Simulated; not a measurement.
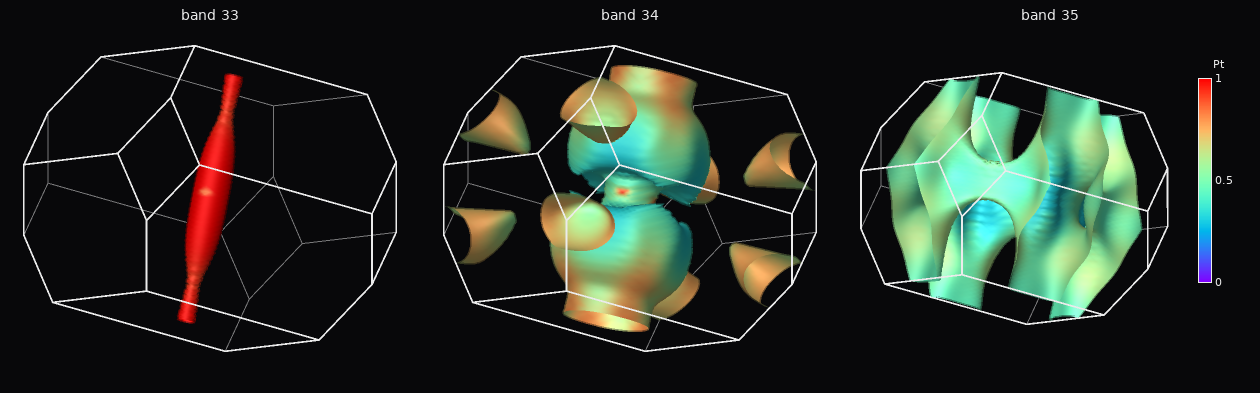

Fermi surface of Pt$_{3}$W (space group I4/mmm, No. 139), coloured by the weight of the states on Pt (Voronoi cells).

Method: DFT LDA, scalar-relativistic, plane waves, PAW; levels and slopes on a dense k mesh at the converged density. No spin polarisation. Mesh 24×24×24, interpolated with the band slopes. Cell and positions as given, without relaxation (residual pressure −11 GPa). Sheets, masses and frequencies are those of this strained cell. The cell comes from a database of computed structures, not from a measurement.

Question: How much Pt character do the sheets have, and what else?

Answer: Band 33: almost wholly on Pt. Band 34: Pt (52 %) and W (48 %). Band 35: W (52 %) and Pt (48 %).

Spin-orbit coupling is left out; with Pt and W it can split, shift or remove sheets. A band edge lies within 0.03 eV of the Fermi level, so pockets and density of states there aren't settled.

The run behind this (4 atoms in its input) took 3 min on one thread of Arm Neoverse V1, with a peak memory of 1.3 GiB. The host was shared, so the time is rough. The program was a development build.
